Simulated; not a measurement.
# Valence photoemission of Na: which shell makes which peak

Na (space group Im3̄m, No. 229); a = 4.282 Å. Calculated with the PBE functional (a plane-wave cutoff of 420 eV and 14 × 14 × 14 k-points); the density of states was taken on 18 × 18 × 18 k-points. Each shell's density of states is weighted with its atomic cross section and broadened (Gaussian of 0.3 eV, Lorentzian of 0.2 eV growing by 0.08 eV per eV of depth).

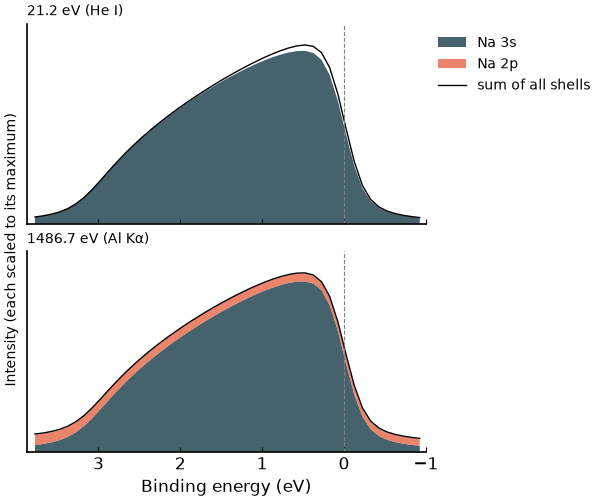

At 21.2 eV the plotted intensity is nearly all Na 3s (98 %). At 1486.7 eV the plotted intensity is nearly all Na 3s (91 %). The share of Na 2p grows the most on going to the higher photon energy. Another strong line lies outside the plot: Na 2p at 25.0 eV (with 1486.7 eV photons). With the lifetime broadening chosen here, its tail reaches into the plot and counts in the shares.

Measured spectra hold satellites and a background too, and their peaks are shifted by self-energy effects.

The run (SCF, fields at the nuclei and DOS, PBE, Na, 1 atom, k-mesh 14×14×14, cutoff 420 eV, dense mesh 18×18×18) took 2.5 s on 8 threads of AMD EPYC 7B13 (Zen 3), shared host.
